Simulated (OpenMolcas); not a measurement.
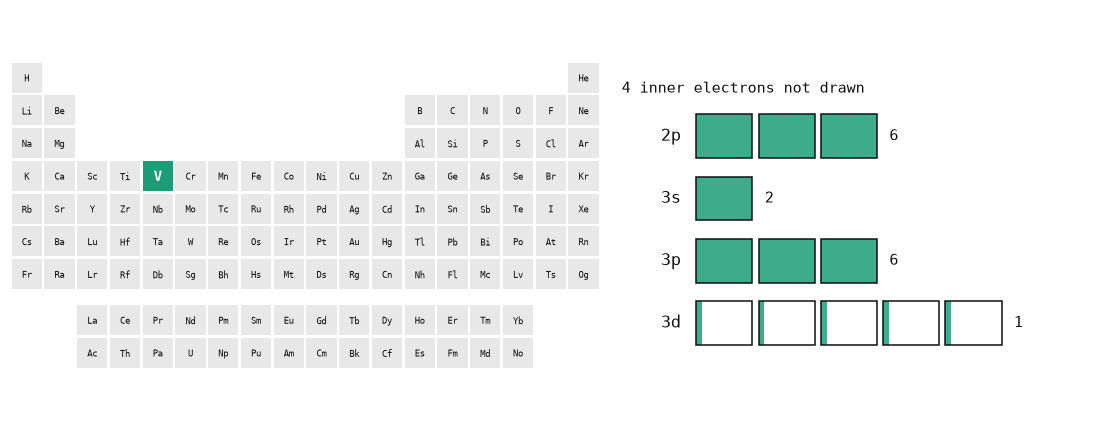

Figure 1. Left, the place of vanadium in the periodic table; right, the outer shells of the leading configuration of the lowest level: a box for each of the 2l + 1 orbitals, shaded by the share of the shell that is filled, with the electron count at the right.

V⁴⁺: multiconfigurational calculation

V⁴⁺, among 8 point charges of −1.6 e at 1.85 Å, cube (Oh), whose field is part of the energies. Computed at this level: state-averaged SS-CASPT2, IPEA shift 0.25, imaginary shift 0.1 hartree, closed shells 3s 3p correlated, active space 1 electron in the shell 3d, basis ANO-RCC-VDZP, DKH2 scalar Hamiltonian, spin-orbit coupling by RASSI with atomic mean-field integrals (OpenMolcas).

Input:
```
&GATEWAY
Coord
1

V 0.0 0.0 0.0
Basis=ANO-RCC-VDZP
Group=XYZ
NoMove
AngMom=0.0 0.0 0.0
AMFI
XField
4 Angstrom 0
1.068098 1.068098 1.068098 -1.600000
1.068098 1.068098 -1.068098 -1.600000
1.068098 -1.068098 1.068098 -1.600000
1.068098 -1.068098 -1.068098 -1.600000
&SEWARD
&RASSCF
FileOrb=start.orb
Symmetry=1
Spin=2
nActEl=1 0 0
Inactive=3 6
Ras2=5 0
CIRoot=5 5 1
SDav=5
CIMx=300
Iter=120 100
PrWF=0.3
OrbListing=Nothing
MaxOrb=0
>>> COPY $Project.JobIph JOB001
&RASSI
NrOfJobIphs=1 5
1 2 3 4 5
IphNames
JOB001
EJob
SpinOrbit
DIPRint=1.0
SOCoupling=1000.0
Subsets=2
Property=9
'ANGMOM' 1 'ANGMOM' 2 'ANGMOM' 3 'MLTPL  1' 1 'MLTPL  1' 2 'MLTPL  1' 3
'AMFI' 1 'AMFI' 2 'AMFI' 3
SOProperty=3
'ANGMOM' 1 'ANGMOM' 2 'ANGMOM' 3
>>> COPY JOB001 $Project.JobIph
&CASPT2
Multistate=5 1 2 3 4 5
NoMult
Frozen=2 3
IPEA=0.25
Imaginary=0.1
MaxIter=60
WThr=0.0 0.3 0.05
PrWF=0.5
NoMix
```

The file start.orb holds starting orbitals from an earlier step. A driver script formed the levels outside the program, from RASSI's spin-orbit matrix and the CASPT2 energies (for multi-state variants, the effective Hamiltonian), averaged over the components of each term or state. The log and the time are those of the CASPT2 step.

Hardware: 1 thread of Intel Xeon (Sapphire Rapids), 10 GiB of memory available, shared host.

Command:
```bash
OMP_NUM_THREADS=1 MOLCAS_MEM=1689 MOLCAS_PROJECT=a pymolcas a.inp > a.log  # once for each step of the input, in one work folder
```

Log (extracts):
```
--- CASPT2 ---
Orbital specifications:
      -----------------------

      Symmetry species                           1   2
                                                ag  au
      Frozen orbitals                            2   3
      Inactive orbitals                          1   3
      Active orbitals                            5   0
      Secondary orbitals                         7  13
      Deleted orbitals                           0   0
      Number of basis functions                 15  19
Type of calculation                        SS-CASPT2
      Fock operator                              state-specific
      IPEA shift                                 0.25
      Real shift                                 0.00
      Imaginary shift                            0.10
      The input orbitals will be transformed to quasi-canonical
Reference energy:        -959.3458536885
      E2 (Non-variational):      -0.1944655842
      Shift correction:          -0.0000676708
      E2 (Variational):          -0.1945332550
      Total energy:            -959.5403869435
      Residual norm:              0.0000002628
      Reference weight:           0.96594
      Contributions to the CASPT2 correlation energy
      Active & Virtual Only:         -0.0000000001
      One Inactive Excited:          -0.0368902805
      Two Inactive Excited:          -0.1575753037
Reference energy:        -959.3458536885
      E2 (Non-variational):      -0.1944461084
      Shift correction:          -0.0000676313
      E2 (Variational):          -0.1945137398
      Total energy:            -959.5403674282
      Residual norm:              0.0000002610
      Reference weight:           0.96595
      Contributions to the CASPT2 correlation energy
      Active & Virtual Only:         -0.0000000001
      One Inactive Excited:          -0.0368701671
      Two Inactive Excited:          -0.1575759413
::    CASPT2 Root  1     Total energy:   -959.54038694
::    CASPT2 Root  2     Total energy:   -959.54036743
::    CASPT2 Root  3     Total energy:   -959.52095873
::    CASPT2 Root  4     Total energy:   -959.52096227
::    CASPT2 Root  5     Total energy:   -959.52095873
```

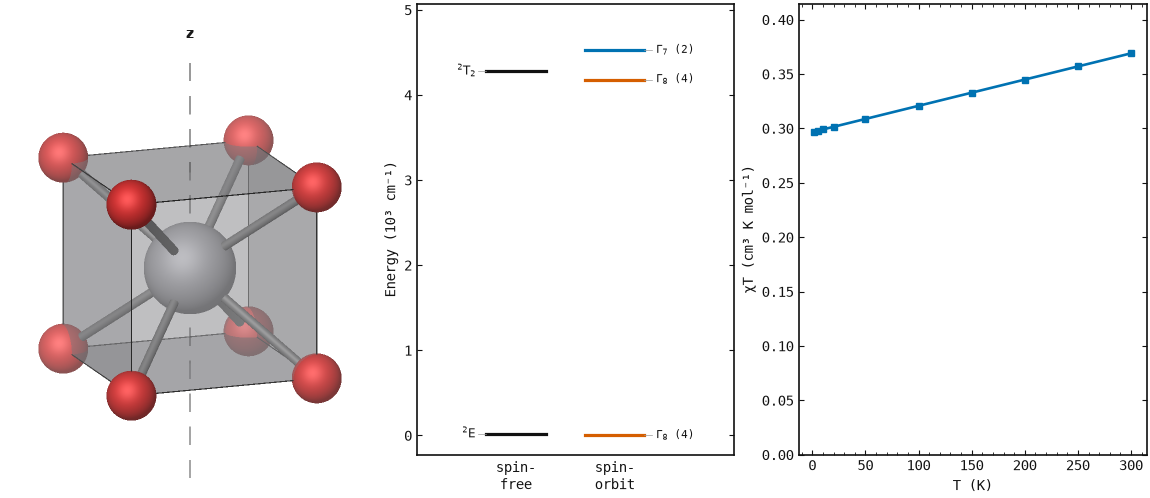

Figure 2. V⁴⁺ (3d) among 8 point charges of −1.6 e at 1.85 Å, arranged as: cube (Oh), with its levels and susceptibility. Labels give the representation in O, Td, D4 or D3 as the site allows (double group for half-integer spin) where it could be assigned and, in brackets, the degeneracy; spin-free states, where drawn, share the zero of the spin-orbit levels. Powder susceptibility by Van Vleck's formula. The ground level is Γ₈, 4-fold degenerate, 100 % from states of spin multiplicity 2. The next level lies at 4,180 cm⁻¹ (Γ₈). The lowest spin-free state is ²E, from the free-ion D term; of the same spin there follows at 4,260 cm⁻¹ (²T₂) above it. A ligand-field fit to the spin-free states gives |10Dq| = 4,260 cm⁻¹. χT is 0.297 cm³ K mol⁻¹ at 2 K and 0.369 at 300 K, an effective moment of 1.72 μB.

Summary:

| quantity | value |
| --- | --- |
| outcome | converged |
| energy of the lowest spin-free term | −959.54038 hartree |
| energy of the lowest spin-orbit level | −959.54047 hartree |
| CASPT2 correlation energy | −0.1945 hartree |
| largest spread among components of a term | 4.3 cm⁻¹ |
| lowest reference weight | 0.966 |

Remarks:

To bear in mind: orbital doublet at a regular site, Jahn-Teller distortion not allowed for; point charges lack covalency, field too small at true ligand charges.

Timing: the OpenMolcas run behind this took 0.42 s of wall time on one thread of Intel Xeon Platinum 8488C (Sapphire Rapids). The machine was shared with other jobs.
